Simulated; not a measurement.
**Geometry relaxation of Ge$_{8}$BH$_{5}$ (part 1 of 3)**

The run: geometry relaxation of Ge$_{8}$BH$_{5}$ (slab, 28 atoms in the cell). Method and program: DFT PBE+D3(BJ), scalar-relativistic, plane waves, PAW, no spin polarisation.

The structure derives from an entry of the Crystallography Open Database. The input holds or restrains some coordinates. Forces given for the steps count only the free coordinates. It belongs to a series of runs on one base structure; here: 1 B2H6 a cell, tilted, over a hollow Ge-Ge site.

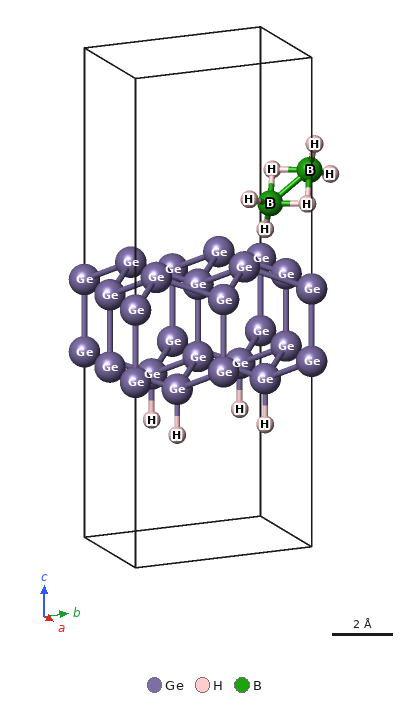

**Figure 1.** The structure as given in the input (ball-and-stick view of the cell of the calculation, with the vacuum cut short, seen slightly off an axis). An atom can appear more than once, as a periodic image.

Input file
```yaml
crystal:
  lattice:
    - [8.0601468099, 0.0, 0.0]
    - [-4.0300734049, 6.9802918956, 0.0]
    - [0.0, 0.0, 26.676376445]
  atoms:
    - { symbol: Ge, position: [0.6666666667, 0.3333333333, 0.3572449212] }
    - { symbol: Ge, position: [0.6666666667, 0.8333333333, 0.3572449212] }
    - { symbol: Ge, position: [0.1666666667, 0.3333333333, 0.3572449212] }
    - { symbol: Ge, position: [0.1666666667, 0.8333333333, 0.3572449212] }
    - { symbol: Ge, position: [0.5, 0.5, 0.3880825161] }
    - { symbol: Ge, position: [0.5, 0.0, 0.3880825161] }
    - { symbol: Ge, position: [0.0, 0.5, 0.3880825161] }
    - { symbol: Ge, position: [0.0, 0.0, 0.3880825161] }
    - { symbol: Ge, position: [0.0, 0.5, 0.4805274417] }
    - { symbol: Ge, position: [0.0, 0.0, 0.4805274417] }
    - { symbol: Ge, position: [0.5, 0.5, 0.4805274417] }
    - { symbol: Ge, position: [0.5, 0.0, 0.4805274417] }
    - { symbol: Ge, position: [0.8333333333, 0.6666666667, 0.5112093258] }
    - { symbol: Ge, position: [0.8333333333, 0.1666666667, 0.5112093258] }
    - { symbol: Ge, position: [0.3333333333, 0.6666666667, 0.5112093258] }
    - { symbol: Ge, position: [0.3333333333, 0.1666666667, 0.5112093258] }
    - { symbol: H, position: [0.6666666667, 0.3333333333, 0.2987245183] }
    - { symbol: H, position: [0.6666666667, 0.8333333333, 0.2987245183] }
    - { symbol: H, position: [0.1666666667, 0.3333333333, 0.2987245183] }
    - { symbol: H, position: [0.1666666667, 0.8333333333, 0.2987245183] }
    - { symbol: B, position: [0.8398104667, 1.0346018448, 0.6255277006] }
    - { symbol: B, position: [0.7533686404, 0.8367102154, 0.5848175238] }
    - { symbol: H, position: [0.6766549996, 0.8710555869, 0.6242156783] }
    - { symbol: H, position: [0.9165321688, 1.0002707602, 0.5861257975] }
    - { symbol: H, position: [0.810067754, 1.1616516983, 0.6158637194] }
    - { symbol: H, position: [0.9265124405, 1.0379787269, 0.6620244115] }
    - { symbol: H, position: [0.6666666667, 0.8333333333, 0.5483208129] }
    - { symbol: H, position: [0.7831113531, 0.709660362, 0.594481505] }
basis:
  ecutwfc: 420
kpoints:
  mp_grid: { grid: [3, 3, 1] }
hamiltonian:
  xc: pbe
  dispersion: d3bj
scf:
  occupations: { method: gaussian, width: 0.1 }
output:
  forces: true
  eigenvalues: true
  write_density: true
  write_potential: true
  elf: true
  volumetric_format: npy
relax:
  adjacent_minimum: "off"
  f_tol: 0.04
  max_steps: 100
  constraints: [{ sites: [0, 1, 2, 3, 4, 5, 6, 7] }]
efield:
  axis: 3
  dipole_correction: true
  ramp_width: 0.04
```

Run on 4 threads of Arm Neoverse V1, 24 GiB of memory available, shared host.

Launch command:
```bash
dft run input.yaml --threads 4 --pin off --max-ram 10240MiB --backend cpu --events-out ev --progress --plain --runs-dir out
```

Output
```
Engine: dft, aarch64-unknown-linux-gnu
Pseudopotentials: kind: paw
Pseudopotential: Ge, paw, valence charge 14, recommended cutoff 420 eV (normal), Ge.paw
Pseudopotential: H, paw, valence charge 1, recommended cutoff 420 eV (normal), H.paw
Pseudopotential: B, paw, valence charge 3, recommended cutoff 420 eV (normal), B.paw
Functional definition: PBE
  parameter kappa = 0.804
  parameter beta = 0.06672455060314922
  exchange = pbe_x(kappa = kappa, mu = beta*pi^2/3)
  correlation = pbe_c(beta = beta)
Crystal: 28 atoms, lattice volume = 1500.871 Å³
Basis set: ecut = 420 eV, 29375 PW (Γ), exchange–correlation on 108×108×360 points (8 copies of the dense FFT grid, shifted against one another)
Bands: 148, of which v1, the nominal top of the filled ones, is band 120 counted from 1 (119 counted from 0)
Symmetry: 1 space group operations
Space group: P1 (ITA 1), of the structure as read, at distance tolerance 1.1e-4 Å
k-points: 5 of 9 (time reversal used)
Non-local potential: Ge, projectors of the file, l = 0: 2, l = 1: 2, l = 2: 3, l = 3: 1
Non-local potential: H, projectors of the file, l = 0: 2, l = 1: 1
Non-local potential: B, projectors of the file, l = 0: 2, l = 1: 2, l = 2: 1
PAW form: soft (Blöchl's): semilocal exchange-correlation on the pseudo side does not see the compensation charge
PAW one-centre angular grid: Ge, 590 points (default); XC on 64 Gauss nodes
PAW one-centre angular grid: H, 110 points (default); XC on 64 Gauss nodes
PAW one-centre angular grid: B, 110 points (default); XC on 64 Gauss nodes
Initial density: superposition of atomic densities (neutral atoms: chi_scale 0, normalization atom), corrected by the library's trained network
Initial wavefunctions: pseudopotential atomic-orbital guess
Functional: x = pbe(κ = 0.804, μ = 0.2195149727645171), c = pbe(β = 0.06672455060314922)
SCF iter   1: F=—  HF=-69188.488951 eV  |F-HF|=—  |Δ(HF+E_count)|=         —  Δρ=2.84e-3  dr2=6.27e-1  ethr=1.77e-3  p=-0.038 e·Å  D=-4.57e-3 V/Å  ΔV_dip=0.12 eV  dr2_dipole=5.39e-2  V_vac-E_F(+/−)=4.56/4.44 eV  ⟨swp⟩=6.0  Hψ=2816  notcnv=0  defer=47
efield: sawtooth ramp at fractional position 0.9604 (placed from the atoms, in the widest stretch of the axis that holds none; the zero of the levels goes with the place), width 0.0400; the density the first Hamiltonian is built on has a dipole p = -0.038 e·Å; the dipole correction subtracts the counter field D = -4.57e-3 V/Å, which shifts the + side's vacuum level by +0.12 eV against the − side's; the planar-averaged density in the ramp window peaks in size at 1.6e-5 e/Å³
preconditioner: auto → LDOS  [metal: Δε(μ)=0.048 eV  Ē_g=21.374 eV  σ=0.100 eV  W_gap=0.26  n_scr=214 (ndim 8)  ℏωp=14.8 eV  f_vac=0.669  D(μ)=16.94/eV (n_scr^D=66)  β→1.0]
SCF iter   2: F=—  HF=-69188.417051 eV  |F-HF|=—  |Δ(HF+E_count)|=   7.19e-2  Δρ=1.27e-3  dr2=5.82e-2  ethr=2.61e-4  p=-0.027 e·Å  D=-3.20e-3 V/Å  ΔV_dip=0.09 eV  dr2_dipole=1.07e-2  V_vac-E_F(+/−)=4.52/4.43 eV  ⟨swp⟩=2.0  Hψ=1020  notcnv=0  defer=90
SCF iter   3: F=—  HF=-69188.414996 eV  |F-HF|=—  |Δ(HF+E_count)|=   2.05e-3  Δρ=8.10e-4  dr2=3.19e-2  ethr=2.43e-5  p=0.020 e·Å  D=2.36e-3 V/Å  ΔV_dip=-0.06 eV  dr2_dipole=3.24e-3  V_vac-E_F(+/−)=4.41/4.47 eV  ⟨swp⟩=2.0  Hψ=1246  notcnv=0  defer=90
SCF iter   4: F=—  HF=-69188.407588 eV  |F-HF|=—  |Δ(HF+E_count)|=   7.41e-3  Δρ=3.70e-4  dr2=5.96e-3  ethr=1.33e-5  p=0.033 e·Å  D=3.93e-3 V/Å  ΔV_dip=-0.10 eV  dr2_dipole=5.16e-4  V_vac-E_F(+/−)=4.37/4.47 eV  ⟨swp⟩=2.0  Hψ=1306  notcnv=0  defer=87
SCF iter   5: F=—  HF=-69188.406557 eV  |F-HF|=—  |Δ(HF+E_count)|=   1.03e-3  Δρ=2.35e-4  dr2=2.32e-3  ethr=2.48e-6  p=0.045 e·Å  D=5.42e-3 V/Å  ΔV_dip=-0.14 eV  dr2_dipole=4.43e-5  V_vac-E_F(+/−)=4.34/4.48 eV  ⟨swp⟩=2.0  Hψ=1281  notcnv=0  defer=88
SCF iter   6: F=—  HF=-69188.406052 eV  |F-HF|=—  |Δ(HF+E_count)|=   5.04e-4  Δρ=1.16e-4  dr2=5.31e-4  ethr=9.67e-7  p=0.054 e·Å  D=6.50e-3 V/Å  ΔV_dip=-0.17 eV  dr2_dipole=4.76e-7  V_vac-E_F(+/−)=4.31/4.49 eV  ⟨swp⟩=2.2  Hψ=1235  notcnv=0  defer=88
SCF iter   7: F=—  HF=-69188.405975 eV  |F-HF|=—  |Δ(HF+E_count)|=   7.76e-5  Δρ=5.31e-5  dr2=1.40e-4  ethr=2.21e-7  p=0.057 e·Å  D=6.86e-3 V/Å  ΔV_dip=-0.18 eV  dr2_dipole=7.47e-6  V_vac-E_F(+/−)=4.30/4.48 eV  ⟨swp⟩=2.0  Hψ=902  notcnv=0  defer=88
SCF iter   8: F=-69188.405940 eV  HF=-69188.405957 eV  |F-HF|=1.68e-5  |Δ(HF+E_count)|=   1.83e-5  Δρ=2.06e-5  dr2=2.51e-5  ethr=1.67e-8  p=0.057 e·Å  D=6.88e-3 V/Å  ΔV_dip=-0.18 eV  dr2_dipole=2.84e-6  V_vac-E_F(+/−)=4.30/4.48 eV  ⟨swp⟩=19.8  Hψ=6723  notcnv=0
SCF 1 converged in 8 iterations: F = -69188.405940 eV  dr2 = 2.51e-5
  greatest PAW one-centre occupation: 0.998 electrons in one spin orbital (limit 2), on the Ge atom at site 12 (counted from 0), in its partial waves of l = 2
relax step   1: F+E_penalty+E_count = -69188.40593973 eV  Δ(F+E_penalty+E_count) = +0.000e0 eV  max|allowed force component| = 9.403e-1 eV/Å  Δτ_max = 0.0000 Å  (8 SCF iters, dr2 threshold 4.00e-5 eV, accepted)
Initial density: handed on by an earlier stage of this run
Initial wavefunctions: those handed on with the density
iter 1 solved again at ethr=4.21e-4 eV; its pass at ethr=3.10e-3 eV (dr2=1.01e0 eV) is discarded
SCF iter   1: F=—  HF=-69188.962778 eV  |F-HF|=—  |Δ(HF+E_count)|=         —  Δρ=6.61e-3  dr2=1.03e0  ethr=4.21e-4  p=0.057 e·Å  D=6.89e-3 V/Å  ΔV_dip=-0.18 eV  dr2_dipole=2.06e-3  V_vac-E_F(+/−)=4.30/4.49 eV  ⟨swp⟩=1.0  Hψ=2273  notcnv=0  defer=79
efield: sawtooth ramp at fractional position 0.9604 (handed on by an earlier solve), width 0.0400; the density the first Hamiltonian is built on has a dipole p = 0.057 e·Å; the dipole correction subtracts the counter field D = 6.89e-3 V/Å, which shifts the + side's vacuum level by -0.18 eV against the − side's; the planar-averaged density in the ramp window peaks in size at 1.1e-5 e/Å³
preconditioner: auto → LDOS  [metal: Δε(μ)=0.016 eV  Ē_g=21.377 eV  σ=0.100 eV  W_gap=0.09  n_scr=214 (ndim 8)  ℏωp=14.8 eV  f_vac=0.666  D(μ)=11.51/eV (n_scr^D=52)  β→1.0]
SCF iter   2: F=—  HF=-69188.844437 eV  |F-HF|=—  |Δ(HF+E_count)|=   1.18e-1  Δρ=1.79e-3  dr2=8.59e-2  ethr=4.21e-4  p=0.026 e·Å  D=3.11e-3 V/Å  ΔV_dip=-0.08 eV  dr2_dipole=9.62e-4  V_vac-E_F(+/−)=4.41/4.49 eV  ⟨swp⟩=3.0  Hψ=898  notcnv=0  defer=79
SCF iter   3: F=—  HF=-69188.832698 eV  |F-HF|=—  |Δ(HF+E_count)|=   1.17e-2  Δρ=9.25e-4  dr2=2.71e-2  ethr=3.58e-5  p=0.042 e·Å  D=5.02e-3 V/Å  ΔV_dip=-0.13 eV  dr2_dipole=4.05e-4  V_vac-E_F(+/−)=4.34/4.48 eV  ⟨swp⟩=2.8  Hψ=1281  notcnv=0  defer=79
SCF iter   4: F=—  HF=-69188.830119 eV  |F-HF|=—  |Δ(HF+E_count)|=   2.58e-3  Δρ=5.96e-4  dr2=1.71e-2  ethr=1.13e-5  p=0.029 e·Å  D=3.55e-3 V/Å  ΔV_dip=-0.09 eV  dr2_dipole=1.83e-5  V_vac-E_F(+/−)=4.38/4.47 eV  ⟨swp⟩=2.0  Hψ=1379  notcnv=0  defer=98
SCF iter   5: F=—  HF=-69188.828263 eV  |F-HF|=—  |Δ(HF+E_count)|=   1.86e-3  Δρ=2.52e-4  dr2=2.45e-3  ethr=7.11e-6  p=0.019 e·Å  D=2.32e-3 V/Å  ΔV_dip=-0.06 eV  dr2_dipole=1.83e-5  V_vac-E_F(+/−)=4.41/4.47 eV  ⟨swp⟩=2.0  Hψ=1324  notcnv=0  defer=98
SCF iter   6: F=—  HF=-69188.827969 eV  |F-HF|=—  |Δ(HF+E_count)|=   2.93e-4  Δρ=1.35e-4  dr2=1.13e-3  ethr=1.02e-6  p=0.014 e·Å  D=1.66e-3 V/Å  ΔV_dip=-0.04 eV  dr2_dipole=7.41e-5  V_vac-E_F(+/−)=4.43/4.47 eV  ⟨swp⟩=2.0  Hψ=1232  notcnv=0  defer=98
SCF iter   7: F=—  HF=-69188.827898 eV  |F-HF|=—  |Δ(HF+E_count)|=   7.14e-5  Δρ=7.10e-5  dr2=3.79e-4  ethr=4.72e-7  p=0.010 e·Å  D=1.26e-3 V/Å  ΔV_dip=-0.03 eV  dr2_dipole=4.96e-5  V_vac-E_F(+/−)=4.44/4.48 eV  ⟨swp⟩=2.0  Hψ=773  notcnv=0  defer=98
SCF iter   8: F=—  HF=-69188.827874 eV  |F-HF|=—  |Δ(HF+E_count)|=   2.34e-5  Δρ=3.05e-5  dr2=8.87e-5  ethr=1.58e-7  p=0.009 e·Å  D=1.11e-3 V/Å  ΔV_dip=-0.03 eV  dr2_dipole=1.67e-5  V_vac-E_F(+/−)=4.45/4.48 eV  ⟨swp⟩=2.0  Hψ=766  notcnv=0  defer=98
SCF iter   9: F=-69188.827859 eV  HF=-69188.827871 eV  |F-HF|=1.26e-5  |Δ(HF+E_count)|=   2.88e-6  Δρ=1.28e-5  dr2=1.42e-5  ethr=2.30e-8  p=0.010 e·Å  D=1.17e-3 V/Å  ΔV_dip=-0.03 eV  dr2_dipole=3.27e-6  V_vac-E_F(+/−)=4.45/4.48 eV  ⟨swp⟩=20.0  Hψ=7219  notcnv=0
SCF 2 converged in 9 iterations: F = -69188.827859 eV  dr2 = 1.42e-5
[... from here on the iterations of each SCF are left out, up to the last one ...]
relax step   2: F+E_penalty+E_count = -69188.82785892 eV  Δ(F+E_penalty+E_count) = -4.219e-1 eV  max|allowed force component| = 5.119e-1 eV/Å  Δτ_max = 0.1912 Å  (9 SCF iters, dr2 threshold 5.53e-5 eV, accepted)
[... from here on the SCF iterations and repeated set-up lines of each step are left out, up to the last step ...]
SCF 3 converged in 8 iterations: F = -69189.211293 eV  dr2 = 5.48e-6
relax step   3: F+E_penalty+E_count = -69189.21129335 eV  Δ(F+E_penalty+E_count) = -3.834e-1 eV  max|allowed force component| = 7.992e-1 eV/Å  Δτ_max = 0.1939 Å  (8 SCF iters, dr2 threshold 1.64e-5 eV, accepted)
SCF 4 converged in 5 iterations: F = -69189.511041 eV  dr2 = 2.12e-5
relax step   4: F+E_penalty+E_count = -69189.51104081 eV  Δ(F+E_penalty+E_count) = -2.997e-1 eV  max|allowed force component| = 6.490e-1 eV/Å  Δτ_max = 0.1953 Å  (5 SCF iters, dr2 threshold 1.00e-4 eV, accepted)
SCF 5 converged in 5 iterations: F = -69189.683202 eV  dr2 = 2.12e-5
relax step   5: F+E_penalty+E_count = -69189.68320161 eV  Δ(F+E_penalty+E_count) = -1.722e-1 eV  max|allowed force component| = 4.006e-1 eV/Å  Δτ_max = 0.1923 Å  (5 SCF iters, dr2 threshold 1.00e-4 eV, accepted)
SCF 6 converged in 6 iterations: F = -69189.760295 eV  dr2 = 5.19e-6
relax step   6: F+E_penalty+E_count = -69189.76029514 eV  Δ(F+E_penalty+E_count) = -7.709e-2 eV  max|allowed force component| = 1.687e-1 eV/Å  Δτ_max = 0.2000 Å  (6 SCF iters, dr2 threshold 6.12e-5 eV, accepted)
SCF 7 converged in 6 iterations: F = -69189.738893 eV  dr2 = 2.53e-6
relax step   7: F+E_penalty+E_count = -69189.73889342 eV  Δ(F+E_penalty+E_count) = +2.140e-2 eV  max|allowed force component| = 2.104e-1 eV/Å  Δτ_max = 0.2000 Å  (6 SCF iters, dr2 threshold 5.04e-6 eV, rejected (line search))
SCF 8 converged in 8 iterations: F = -69189.785502 eV  dr2 = 2.13e-8
relax step   8: F+E_penalty+E_count = -69189.78550200 eV  Δ(F+E_penalty+E_count) = -2.521e-2 eV  max|allowed force component| = 6.526e-2 eV/Å  Δτ_max = 0.1000 Å  (8 SCF iters, accepted)
SCF 9 converged in 7 iterations: F = -69189.795926 eV  dr2 = 7.33e-8
relax step   9: F+E_penalty+E_count = -69189.79592552 eV  Δ(F+E_penalty+E_count) = -1.042e-2 eV  max|allowed force component| = 1.180e-1 eV/Å  Δτ_max = 0.1000 Å  (7 SCF iters, accepted)
SCF 10 converged in 8 iterations: F = -69189.807117 eV  dr2 = 1.09e-8
relax step  10: F+E_penalty+E_count = -69189.80711700 eV  Δ(F+E_penalty+E_count) = -1.119e-2 eV  max|allowed force component| = 1.156e-1 eV/Å  Δτ_max = 0.1463 Å  (8 SCF iters, dr2 threshold 2.08e-6 eV, accepted)
SCF 11 converged in 5 iterations: F = -69189.815443 eV  dr2 = 8.98e-6
relax step  11: F+E_penalty+E_count = -69189.81544297 eV  Δ(F+E_penalty+E_count) = -8.326e-3 eV  max|allowed force component| = 1.466e-1 eV/Å  Δτ_max = 0.1950 Å  (5 SCF iters, dr2 threshold 1.28e-5 eV, accepted)
SCF 12 converged in 5 iterations: F = -69189.821034 eV  dr2 = 9.34e-6
relax step  12: F+E_penalty+E_count = -69189.82103405 eV  Δ(F+E_penalty+E_count) = -5.591e-3 eV  max|allowed force component| = 1.628e-1 eV/Å  Δτ_max = 0.1405 Å  (5 SCF iters, dr2 threshold 2.06e-5 eV, accepted)
SCF 13 converged in 5 iterations: F = -69189.828267 eV  dr2 = 1.10e-5
relax step  13: F+E_penalty+E_count = -69189.82826725 eV  Δ(F+E_penalty+E_count) = -7.233e-3 eV  max|allowed force component| = 1.966e-1 eV/Å  Δτ_max = 0.1759 Å  (5 SCF iters, dr2 threshold 2.65e-5 eV, accepted)
SCF 14 converged in 5 iterations: F = -69189.838099 eV  dr2 = 2.06e-5
relax step  14: F+E_penalty+E_count = -69189.83809936 eV  Δ(F+E_penalty+E_count) = -9.832e-3 eV  max|allowed force component| = 1.960e-1 eV/Å  Δτ_max = 0.1968 Å  (5 SCF iters, dr2 threshold 3.87e-5 eV, accepted)
SCF 15 converged in 5 iterations: F = -69189.849421 eV  dr2 = 8.22e-6
relax step  15: F+E_penalty+E_count = -69189.84942073 eV  Δ(F+E_penalty+E_count) = -1.132e-2 eV  max|allowed force component| = 1.852e-1 eV/Å  Δτ_max = 0.1983 Å  (5 SCF iters, dr2 threshold 3.82e-5 eV, accepted)
SCF 16 converged in 5 iterations: F = -69189.862734 eV  dr2 = 4.33e-6
relax step  16: F+E_penalty+E_count = -69189.86273357 eV  Δ(F+E_penalty+E_count) = -1.331e-2 eV  max|allowed force component| = 1.810e-1 eV/Å  Δτ_max = 0.1448 Å  (5 SCF iters, dr2 threshold 3.06e-5 eV, accepted)
SCF 17 converged in 5 iterations: F = -69189.874080 eV  dr2 = 6.45e-6
relax step  17: F+E_penalty+E_count = -69189.87408040 eV  Δ(F+E_penalty+E_count) = -1.135e-2 eV  max|allowed force component| = 1.425e-1 eV/Å  Δτ_max = 0.1458 Å  (5 SCF iters, dr2 threshold 2.92e-5 eV, accepted)
SCF 18 converged in 6 iterations: F = -69189.884375 eV  dr2 = 1.29e-6
relax step  18: F+E_penalty+E_count = -69189.88437478 eV  Δ(F+E_penalty+E_count) = -1.029e-2 eV  max|allowed force component| = 1.216e-1 eV/Å  Δτ_max = 0.1916 Å  (6 SCF iters, dr2 threshold 1.26e-5 eV, accepted)
SCF 19 converged in 6 iterations: F = -69189.891957 eV  dr2 = 6.11e-7
relax step  19: F+E_penalty+E_count = -69189.89195697 eV  Δ(F+E_penalty+E_count) = -7.582e-3 eV  max|allowed force component| = 1.264e-1 eV/Å  Δτ_max = 0.1951 Å  (6 SCF iters, dr2 threshold 9.17e-6 eV, accepted)
SCF 20 converged in 5 iterations: F = -69189.897784 eV  dr2 = 8.25e-6
relax step  20: F+E_penalty+E_count = -69189.89778415 eV  Δ(F+E_penalty+E_count) = -5.827e-3 eV  max|allowed force component| = 8.773e-2 eV/Å  Δτ_max = 0.1949 Å  (5 SCF iters, dr2 threshold 1.16e-5 eV, accepted)
SCF 21 converged in 6 iterations: F = -69189.901501 eV  dr2 = 7.07e-7
relax step  21: F+E_penalty+E_count = -69189.90150076 eV  Δ(F+E_penalty+E_count) = -3.717e-3 eV  max|allowed force component| = 6.940e-2 eV/Å  Δτ_max = 0.1426 Å  (6 SCF iters, dr2 threshold 3.71e-6 eV, accepted)
SCF 22 converged in 8 iterations: F = -69189.903749 eV  dr2 = 4.97e-9
relax step  22: F+E_penalty+E_count = -69189.90374941 eV  Δ(F+E_penalty+E_count) = -2.249e-3 eV  max|allowed force component| = 5.382e-2 eV/Å  Δτ_max = 0.1605 Å  (8 SCF iters, dr2 threshold 2.32e-6 eV, accepted)
SCF 23 converged in 8 iterations: F = -69189.904810 eV  dr2 = 5.15e-9
relax step  23: F+E_penalty+E_count = -69189.90481010 eV  Δ(F+E_penalty+E_count) = -1.061e-3 eV  max|allowed force component| = 5.480e-2 eV/Å  Δτ_max = 0.1351 Å  (8 SCF iters, dr2 threshold 1.74e-6 eV, accepted)
SCF 24 converged in 5 iterations: F = -69189.905927 eV  dr2 = 3.64e-7
relax step  24: F+E_penalty+E_count = -69189.90592672 eV  Δ(F+E_penalty+E_count) = -1.117e-3 eV  max|allowed force component| = 3.421e-2 eV/Å  Δτ_max = 0.0282 Å  (5 SCF iters, dr2 threshold 1.81e-6 eV, accepted)
SCF 25 converged in 3 iterations: F = -69189.905927 eV  dr2 = 1.59e-8
```

The PBE+D3(BJ) relaxation behind this (28 atoms in its input) took 31 min of wall time on 4 threads of Arm Neoverse V1. The machine was shared, so the time is rough. The program was a development build.
